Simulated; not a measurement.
**GaC (quartet): correlated methods under varied settings**

Aim: run GaC (quartet) at one geometry under a spread of methods and options, and see what each costs and gives.

The runs use an electronic-structure code, Gaussian basis; the settings change from run to run.

15 further runs of the same task are left out: 5 that didn't finish, 10 set aside as unsound or not needed. Runs told in other sessions of the task aren't counted.

### 1 The system

The geometry is a PBE0/def2-TZVP stationary point (not a proven minimum). No spin-orbit coupling is included. The filled d shell of Ga may be among the frozen orbitals whatever the setting's name suggests.

2 atoms, charge 0, spin multiplicity 4.

Atoms are counted from 1 here; the program's logs count them from 0.

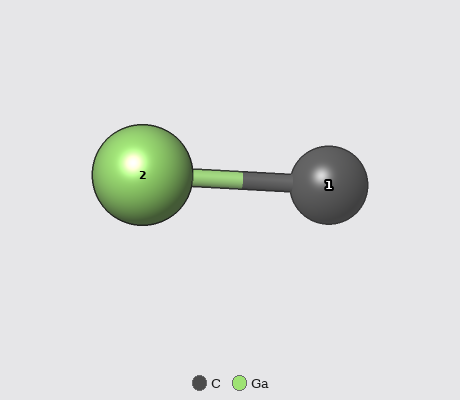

The geometry (carbon dark grey, gallium green); atoms are numbered from 1 in the order of the file.

Coordinates:

```xyz
2
charge 0, multiplicity 4
C     0.0000    0.0000    0.0000
Ga    0.0000    0.0000    2.0016
```

### 2 CCSD(T)/def2-SVP

Contents of in.yaml:

```yaml
crystal:
  periodic: [false, false, false]
  atoms:
    - {symbol: C, position_ang: [0.000000, 0.000000, 0.000000]}
    - {symbol: Ga, position_ang: [0.000000, 0.000000, 2.001600]}
basis:
  gaussian: {orbitals: def2-SVP}
magnetization: {spin_polarized: true, initial_magnetization: 3}
hamiltonian: {xc: {name: r2SCAN}}
correlation: {method: ccsd_t, electrons: outside_noble_gas}
```

The run is started by

```bash
dft run in.yaml --threads 1 --pin off --events-out ev --progress --plain --max-ram 2393MiB
```

Output:

```text
Functional definition: r2SCAN
  name "r2SCAN"
  cite "Furness, Kaplan, Ning, Perdew & Sun, J. Phys. Chem. Lett. 11, 8208 (2020) doi:10.1021/acs.jpclett.0c02405"
  cite "Furness, Kaplan, Ning, Perdew & Sun, J. Phys. Chem. Lett. 11, 9248 (2020) doi:10.1021/acs.jpclett.0c03077"
  parent r2scan
  parameter k0 = 0.174
  parameter k1 = 0.065
  parameter a1 = 4.9479
  exchange = r2scan_x(k0 = k0, k1 = k1, a1 = a1)
  correlation = r2scan_c
463 factors; integrals over basis functions are off by at most 1.1e-3 eV
mean field evaluation 1: about -53397.4712 eV, gradient 2.4e1 eV
mean field evaluation 2: about -53397.4657 eV, gradient 2.4e1 eV
mean field evaluation 4: about -53400.8962 eV, gradient 5.7e0 eV
mean field evaluation 8: about -53401.2987 eV, gradient 1.0e-1 eV
mean field evaluation 16: about -53401.3022 eV, gradient 2.5e-5 eV
mean field evaluation 32: about -53384.9947 eV, gradient 1.4e1 eV
mean field -53401.30224937 eV, -1962.4616609616 hartree, gradient 3.9e-6 eV, S^2 3.755689; 0 other end points of the search recorded, 0 dependent functions left out
15 core orbitals not correlated: weight in the atoms' cores, before any rotation towards them, 0.993 or more for the frozen orbitals, at most 0.005 for the correlated occupied ones
reference -53352.77158864 eV, -1960.6781920750 hartree; 5, 2 occupied and 26, 29 virtual orbitals, 463 factors
second order -3.21233591 eV of doubles, -0.21817747 eV of singles
cycle   1  -3.73386563 eV  change   -3.0e-1 eV  update   7.2e-2
cycle   2  -3.90139411 eV  change   -1.7e-1 eV  update   2.7e-2
cycle   3  -3.95383643 eV  change   -5.2e-2 eV  update   1.2e-2
cycle   4  -3.95492076 eV  change   -1.1e-3 eV  update   3.8e-3
cycle   5  -3.95575513 eV  change   -8.3e-4 eV  update   1.7e-3
cycle   6  -3.95541868 eV  change    3.4e-4 eV  update   1.0e-3
cycle   7  -3.95537808 eV  change    4.1e-5 eV  update   4.5e-4
cycle   8  -3.95533875 eV  change    3.9e-5 eV  update   1.9e-4
cycle   9  -3.95527402 eV  change    6.5e-5 eV  update   7.6e-5
cycle  10  -3.95526985 eV  change    4.2e-6 eV  update   2.7e-5
cycle  11  -3.95526974 eV  change    1.1e-7 eV  update   9.8e-6
cycle  12  -3.95527104 eV  change   -1.3e-6 eV  update   3.4e-6
perturbative correction -0.15626187 eV, -0.0057425178 hartree
Total energy: -53356.88312154 eV, -1960.8292881224 hartree
```

Wall time 3.9 s (1 thread of Arm Neoverse V1, shared host).

From the report: ⟨S²⟩ of the determinant 3.756 (pure quartet: 3.75); correlation -4.1115 eV; T1 0.024; largest double amplitude 0.07. The orbitals are Kohn-Sham ones, so correlation energy and T1 don't compare with those on Hartree-Fock orbitals.

### 3 CCSD on UHF/cc-pVDZ

Contents of in.yaml:

```yaml
crystal:
  periodic: [false, false, false]
  atoms:
    - {symbol: C, position_ang: [0.000000, 0.000000, 0.000000]}
    - {symbol: Ga, position_ang: [0.000000, 0.000000, 2.001600]}
basis:
  gaussian: {orbitals: cc-pVDZ}
magnetization: {spin_polarized: true, initial_magnetization: 3}
hamiltonian: {pseudopotentials: {relativity: none}}
correlation: {method: ccsd, electrons: valence, diis_vectors: 12}
scf: {lower_state_search: light}
output: {forces: true}
```

The command is unchanged.

Output:

```text
Functional definition: HF
  name "HF"
  cite "Fock, Z. Phys. 61, 126 (1930) doi:10.1007/BF01340294"
  parent pbe
  exchange = exact_x
  correlation = 0
457 factors; integrals over basis functions are off by at most 5.1e-4 eV
mean field evaluation 1: about -53359.3228 eV, gradient 9.0e0 eV
mean field evaluation 2: about -53359.3261 eV, gradient 9.0e0 eV
mean field evaluation 4: about -53360.2743 eV, gradient 1.6e0 eV
mean field evaluation 8: about -53360.4154 eV, gradient 2.0e-1 eV
mean field evaluation 16: about -53360.3547 eV, gradient 9.4e-1 eV
mean field evaluation 32: about -53356.7714 eV, gradient 8.4e-1 eV
mean field evaluation 64: about -53350.1026 eV, gradient 8.6e0 eV
mean field evaluation 96: about -53356.0762 eV, gradient 5.5e0 eV
mean field evaluation 128: about -53356.9199 eV, gradient 4.7e-1 eV
mean field -53360.41723931 eV, -1960.9591645548 hartree, gradient 3.7e-6 eV, S^2 3.757977; 4 other end points of the search recorded, 0 dependent functions left out
determinant -53360.41723931 eV, -1960.9591645548 hartree, with singles and doubles -53364.57933416 eV, -1961.1121187193 hartree
determinant -53357.11589973 eV, -1960.8378425630 hartree, with singles and doubles -53361.28662827 eV, -1960.9911140099 hartree
determinant -53357.09808778 eV, -1960.8371879858 hartree, with singles and doubles -53361.16285823 eV, -1960.9865655446 hartree
10 core orbitals not correlated: weight in the atoms' cores, before any rotation towards them, 1.000 or more for the frozen orbitals, at most 0.000 for the correlated occupied ones
reference -53360.41723931 eV, -1960.9591645548 hartree; 10, 7 occupied and 21, 24 virtual orbitals, 457 factors
second order -3.29900657 eV of doubles, -0.00000000 eV of singles
cycle   1  -4.16159379 eV  change    5.0e-4 eV  update   1.5e-3
cycle   2  -4.16191821 eV  change   -3.2e-4 eV  update   9.8e-4
cycle   3  -4.16208281 eV  change   -1.6e-4 eV  update   4.7e-4
cycle   4  -4.16245243 eV  change   -3.7e-4 eV  update   2.8e-4
cycle   5  -4.16291055 eV  change   -4.6e-4 eV  update   1.1e-4
cycle   6  -4.16304448 eV  change   -1.3e-4 eV  update   3.9e-5
cycle   7  -4.16305118 eV  change   -6.7e-6 eV  update   1.5e-5
cycle   8  -4.16303890 eV  change    1.2e-5 eV  update   5.2e-6
cycle   9  -4.16303753 eV  change    1.4e-6 eV  update   1.5e-6
cycle  10  -4.16303816 eV  change   -6.3e-7 eV  update   6.8e-7
cycle  11  -4.16303858 eV  change   -4.2e-7 eV  update   2.4e-7
the calculation of the forces begins
Total energy: -53364.58027789 eV, -1961.1121534008 hartree
Atom 0 at     0.000000     0.000000     0.000000 Å, force    -0.000000     0.000000    -0.318897 eV/Å
Atom 1 at     0.000000     0.000000     2.001600 Å, force    -0.000000     0.000000     0.318897 eV/Å
Dipole moment:    -0.000000     0.000000     0.371540 e Å
```

It took 3.6 s on 1 thread of Arm Neoverse V1, shared host.

From the report: ⟨S²⟩ of the determinant 3.758 (pure quartet: 3.75); correlation -4.1630 eV; T1 0.029; largest double amplitude 0.07.

### 4 HF (ROHF)/def2-SVP

Contents of in.yaml:

```yaml
crystal:
  periodic: [false, false, false]
  atoms:
    - {symbol: C, position_ang: [0.000000, 0.000000, 0.000000]}
    - {symbol: Ga, position_ang: [0.000000, 0.000000, 2.001600]}
basis:
  gaussian: {orbitals: def2-SVP}
magnetization: {spin_polarized: false, initial_magnetization: 3}
hamiltonian: {xc: hf}
accuracy: high
output: {orbitals: {seedname: orbitals}}
```

Same command.

Output:

```text
Functional definition: HF
  name "HF"
  cite "Fock, Z. Phys. 61, 126 (1930) doi:10.1007/BF01340294"
  parent pbe
  exchange = exact_x
  correlation = 0
800 factors; integrals over basis functions are off by at most 4.6e-9 eV
mean field evaluation 1: about -53352.2537 eV, gradient 7.7e0 eV
mean field evaluation 2: about -53352.2681 eV, gradient 7.8e0 eV
mean field evaluation 4: about -53353.1585 eV, gradient 2.9e0 eV
mean field evaluation 8: about -53353.4129 eV, gradient 9.7e-1 eV
mean field evaluation 16: about -53353.4461 eV, gradient 1.6e-8 eV
mean field -53353.44607662 eV, -1960.7029790511 hartree, gradient 3.2e-8 eV, S^2 3.750000; 0 other end points of the search recorded, 0 dependent functions left out
reference -53353.44607662 eV, -1960.7029790511 hartree; 20, 17 occupied and 26, 29 virtual orbitals, 800 factors
Total energy: -53353.44607662 eV, -1960.7029790511 hartree
```

Run time: 0.69 s. Hardware: 1 thread of Arm Neoverse V1, shared host.

### 5 NEVPT4(SD)(5,4)/cc-pVDZ

Contents of in.yaml:

```yaml
crystal:
  periodic: [false, false, false]
  atoms:
    - {symbol: C, position_ang: [0.000000, 0.000000, 0.000000]}
    - {symbol: Ga, position_ang: [0.000000, 0.000000, 2.001600]}
basis:
  gaussian: {orbitals: cc-pVDZ}
magnetization: {spin_polarized: false, initial_magnetization: 3}
correlation: {method: fic_nevpt4_sd, electrons: outside_noble_gas, active_space: {window: {electrons: 5, orbitals: 4}}}
accuracy: high
scf: {lower_state_search: full}
```

Same command.

Output:

```text
Functional definition: HF
  name "HF"
  cite "Fock, Z. Phys. 61, 126 (1930) doi:10.1007/BF01340294"
  parent pbe
  exchange = exact_x
  correlation = 0
796 factors; integrals over basis functions are off by at most 4.4e-9 eV
mean field evaluation 1: about -53359.2820 eV, gradient 7.4e0 eV
mean field evaluation 2: about -53359.2876 eV, gradient 7.4e0 eV
mean field evaluation 4: about -53360.1190 eV, gradient 2.8e0 eV
mean field evaluation 8: about -53360.3548 eV, gradient 1.4e-1 eV
mean field evaluation 16: about -53357.3905 eV, gradient 7.8e0 eV
mean field evaluation 32: about -53325.4806 eV, gradient 1.3e2 eV
mean field evaluation 64: about -53357.8968 eV, gradient 1.3e1 eV
mean field evaluation 96: about -53345.2063 eV, gradient 3.9e1 eV
mean field evaluation 128: about -53360.3551 eV, gradient 1.8e-5 eV
mean field -53360.35514406 eV, -1960.9568825965 hartree, gradient 2.1e-8 eV, S^2 3.750000; 6 other end points of the search recorded, 0 dependent functions left out
reference -53360.35514406 eV, -1960.9568825965 hartree; 20, 17 occupied and 21, 24 virtual orbitals, 796 factors
state -53360.35514406 eV, -1960.9568825965 hartree
state -53360.35514406 eV, -1960.9568825965 hartree; corrected -53363.97842489 eV, -1961.0900357109 hartree
WARN: 1 active orbitals are nearly empty or full. The corrections depend on them more than the energy does, and are more stable in an active space without them
Total energy: -53363.97842489 eV, -1961.0900357109 hartree
```

Run time: 3.2 s. Hardware: 1 thread of Arm Neoverse V1, shared host.

From the report: 2 determinants; active occupations 2.00, 1.00, 1.00, 1.00. The report marks this result as in doubt.

### 6 CASSCF(7,7)/6-31G

Contents of in.yaml:

```yaml
crystal:
  periodic: [false, false, false]
  atoms:
    - {symbol: C, position_ang: [0.000000, 0.000000, 0.000000]}
    - {symbol: Ga, position_ang: [0.000000, 0.000000, 2.001600]}
basis:
  gaussian: {orbitals: 6-31G}
magnetization: {spin_polarized: false, initial_magnetization: 3}
hamiltonian: {pseudopotentials: {relativity: scalar}}
correlation: {active_space: {window: {electrons: 7, orbitals: 7}}}
```

The command is unchanged.

Output:

```text
Functional definition: HF
  name "HF"
  cite "Fock, Z. Phys. 61, 126 (1930) doi:10.1007/BF01340294"
  parent pbe
  exchange = exact_x
  correlation = 0
381 factors; integrals over basis functions are off by at most 3.0e-4 eV
mean field evaluation 1: about -53765.8316 eV, gradient 7.4e0 eV
mean field evaluation 2: about -53765.8518 eV, gradient 7.5e0 eV
mean field evaluation 4: about -53766.7299 eV, gradient 3.1e0 eV
mean field evaluation 8: about -53766.9520 eV, gradient 7.5e-1 eV
mean field evaluation 16: about -53766.9658 eV, gradient 6.8e-7 eV
mean field evaluation 32: about -53766.9515 eV, gradient 8.0e-1 eV
mean field -53766.96577957 eV, -1975.8995478407 hartree, gradient 3.2e-6 eV, S^2 3.750000; 1 other end points of the search recorded, 0 dependent functions left out
reference -53766.96577957 eV, -1975.8995478407 hartree; 20, 17 occupied and 18, 21 virtual orbitals, 381 factors
state -53767.85015262 eV, -1975.9320479510 hartree
1 active orbitals were swapped for others, from the solution at -53767.80794213 eV, -1975.9304967442 hartree to that at -53767.85015262 eV, -1975.9320479510 hartree; typed "places" are swapped only where nearly empty or full, and so, without "given_window_search", are "orbital_numbers", "shells" and a window whose orbitals a file names under [Active]
Total energy: -53767.85015262 eV, -1975.9320479510 hartree
Relativity: scalar
```

Wall time 2.3 s (1 thread of Arm Neoverse V1, shared host).

From the report: 441 determinants; active occupations 1.98, 1.94, 1.01, 1.00, 0.99, 0.05, 0.03.

(Continued in part 2 of 2.)
